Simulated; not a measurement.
# SiNHO (triplet): trial inputs and their diagnosis

4 inputs are run for SiNHO (triplet) as typed; the log has to tell whether the result can be used and what must change.

Method: the settings change from run to run; program: unnamed code, Gaussian basis.

31 further runs of the same task are left out: 4 for a known fault of the program, 8 that didn't finish, 19 set aside as unsound or not needed. Runs told in other sessions of the task aren't counted.

**1. The system**

The geometry is a PBE0/def2-TZVP stationary point (not a proven minimum).

4 atoms, charge 0, spin multiplicity 3.

Atoms are counted from 1 here; the program's logs count them from 0.

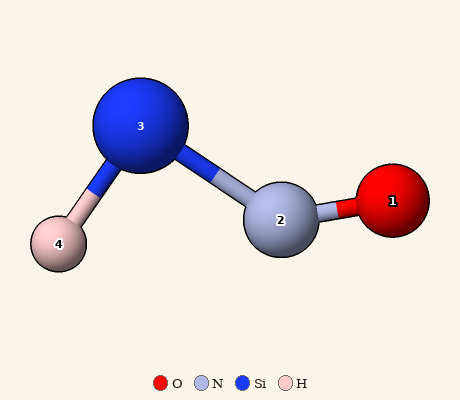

The structure; oxygen red, nitrogen light blue, silicon blue, hydrogen pink; atoms are numbered from 1 in the order of the file.

**2. Input 1**

The input, in.yaml:

```yaml
crystal:
  periodic: [false, false, false]
  atoms:
    - {symbol: O, position_ang: [0.000000, -0.144299, 1.624079]}
    - {symbol: N, position_ang: [0.000000, 0.380867, 0.555568]}
    - {symbol: Si, position_ang: [0.000000, -0.153981, -1.144069]}
    - {symbol: H, position_ang: [0.000000, 1.288393, -1.621334]}
basis:
  gaussian: {orbitals: STO-3G}
magnetization: {spin_polarized: false, initial_magnetization: 2}
correlation: {method: sc_nevpt2, electrons: outside_noble_gas, active_space: {window: {electrons: 4, orbitals: 4}, places: [1, 2]}}
accuracy: high
```

On the command line:

```
dft run in.yaml --threads 1 --pin off --events-out ev --progress --plain --max-ram 2393MiB
```

What it wrote:

```text
Error: invalid value for `correlation.active_space`: name one of window, places and ras
```

It took 0.03 s on 1 thread of Arm Neoverse V2, shared host.

**Diagnosis.** The run was refused. The active space is defined twice. To mend it, keep one definition.

**3. Input 2**

The input, in.yaml:

```yaml
crystal:
  periodic: [false, false, false]
  atoms:
    - {symbol: O, position_ang: [0.000000, -0.144299, 1.624079]}
    - {symbol: N, position_ang: [0.000000, 0.380867, 0.555568]}
    - {symbol: Si, position_ang: [0.000000, -0.153981, -1.144069]}
    - {symbol: H, position_ang: [0.000000, 1.288393, -1.621334]}
basis:
  gaussian: {orbitals: cc-pVDZ}
magnetization: {spin_polarized: false, initial_magnetization: 2}
correlation: {method: sc_nevpt2, electrons: outside_noble_gas, active_space: {window: {electrons: 40, orbitals: 30}}}
```

Launched as before.

What it wrote:

```text
Functional definition: HF
  name "HF"
  cite "Fock, Z. Phys. 61, 126 (1930) doi:10.1007/BF01340294"
  parent pbe
  exchange = exact_x
  correlation = 0
494 factors; integrals over basis functions are off by at most 1.0e-3 eV
mean field evaluation 1: about -11391.6099 eV, gradient 1.9e1 eV
mean field evaluation 2: about -11391.7051 eV, gradient 1.9e1 eV
mean field evaluation 4: about -11393.3021 eV, gradient 4.0e0 eV
mean field evaluation 8: about -11393.5045 eV, gradient 8.3e-1 eV
mean field evaluation 16: about -11393.5254 eV, gradient 1.6e-6 eV
mean field evaluation 32: about -11391.1125 eV, gradient 1.2e0 eV
mean field evaluation 64: about -11393.1440 eV, gradient 2.5e0 eV
mean field evaluation 96: about -11393.1902 eV, gradient 3.9e0 eV
mean field -11393.52539083 eV, -418.7043353041 hartree, gradient 4.4e-6 eV, S^2 2.000000; 9 other end points of the search recorded, 0 dependent functions left out
reference -11393.52539083 eV, -418.7043353041 hartree; 16, 14 occupied and 35, 37 virtual orbitals, 494 factors
Error: 40 electrons in 30 orbitals form no window around the highest filled level of the reference
```

It took 1.4 s on 1 thread of Arm Neoverse V2, shared host.

What is wrong: The run stopped with an error. The active window can't be built from these electrons and orbitals. Cure: choose counts that fit the spin, the electrons and the basis.

**4. Input 3**

The input, in.yaml:

```yaml
crystal:
  periodic: [false, false, false]
  atoms:
    - {symbol: O, position_ang: [0.000000, -0.144299, 1.624079]}
    - {symbol: N, position_ang: [0.000000, 0.380867, 0.555568]}
    - {symbol: Si, position_ang: [0.000000, -0.153981, -1.144069]}
    - {symbol: H, position_ang: [0.000000, 1.288393, -1.621334]}
basis:
  gaussian: {orbitals: STO-3G}
magnetization: {spin_polarized: false, initial_magnetization: 2}
correlation: {method: mp2, frozen_orbitals: {O: 9}}
```

Same command.

What it wrote:

```text
Functional definition: HF
  name "HF"
  cite "Fock, Z. Phys. 61, 126 (1930) doi:10.1007/BF01340294"
  parent pbe
  exchange = exact_x
  correlation = 0
Error: "frozen_orbitals" has no count for N
```

Run time: 0.03 s. Hardware: 1 thread of Arm Neoverse V2, shared host.

Diagnosis: The run was refused. The frozen-orbital counts are incomplete or too large. Fix: leave frozen_orbitals out, or give each element a count that its core has.

**5. Input 4**

The input, in.yaml:

```yaml
crystal:
  periodic: [false, false, false]
  atoms:
    - {symbol: O, position_ang: [0.000000, -0.144299, 1.624079]}
    - {symbol: N, position_ang: [0.000000, 0.380867, 0.555568]}
    - {symbol: Si, position_ang: [0.000000, -0.153981, -1.144069]}
    - {symbol: H, position_ang: [0.000000, 1.288393, -1.621334]}
basis:
  gaussian: {orbitals: cc-pVDZ}
magnetization: {spin_polarized: false, initial_magnetization: 2}
correlation: {method: sc_nevpt2, electrons: outside_noble_gas, active_space: {window: {electrons: 4, orbitals: 4}, states: [{multiplicity: 3, irrep: Sigma, weights: [1]}]}}
accuracy: high
```

The command is unchanged.

What it wrote:

```text
Functional definition: HF
  name "HF"
  cite "Fock, Z. Phys. 61, 126 (1930) doi:10.1007/BF01340294"
  parent pbe
  exchange = exact_x
  correlation = 0
the irreps are read with x along [0.000, 1.000, 0.000], y along [0.000, 0.000, 1.000] and z along [1.000, 0.000, 0.000] of the geometry given
1078 factors; integrals over basis functions are off by at most 3.3e-9 eV
mean field evaluation 1: about -11391.6154 eV, gradient 1.9e1 eV
mean field evaluation 2: about -11391.7057 eV, gradient 1.9e1 eV
mean field evaluation 4: about -11393.3027 eV, gradient 4.0e0 eV
mean field evaluation 8: about -11393.5046 eV, gradient 8.3e-1 eV
mean field evaluation 16: about -11393.5255 eV, gradient 8.4e-9 eV
mean field evaluation 32: about -11391.1774 eV, gradient 2.5e-8 eV
mean field evaluation 64: about -11393.1429 eV, gradient 2.6e0 eV
mean field evaluation 96: about -11393.4993 eV, gradient 6.9e-1 eV
mean field -11393.52551704 eV, -418.7043399421 hartree, gradient 7.1e-8 eV, S^2 2.000000; 9 other end points of the search recorded, 0 dependent functions left out
reference -11393.52551704 eV, -418.7043399421 hartree; 16, 14 occupied and 35, 37 virtual orbitals, 1078 factors
Error: the irrep Sigma is not accepted for these orbitals, which take A', A'', or 1 to 2
```

It took 2.4 s on 1 thread of Arm Neoverse V2, shared host.

What is wrong: The run stopped with an error. The symmetry label isn't among those of the (sub)group in which the program labels its orbitals. Cure: name an irrep that the log lists.

**6. Summary**

```csv
input,level,ended,cause,time
1,"NEVPT2(4,4)/STO-3G",refused,the active space is defined twice,0.03 s
2,"NEVPT2(40,30)/cc-pVDZ",stopped by an error,the active window can't be built from these electrons and orbitals,1.4 s
3,MP2 on ROHF/STO-3G,refused,the frozen-orbital counts are incomplete or too large,0.03 s
4,"NEVPT2(4,4)/cc-pVDZ",stopped by an error,the symmetry label isn't among those of the (sub)group in which the program labels its orbitals,2.4 s
```

2 refused, 2 stopped by an error.
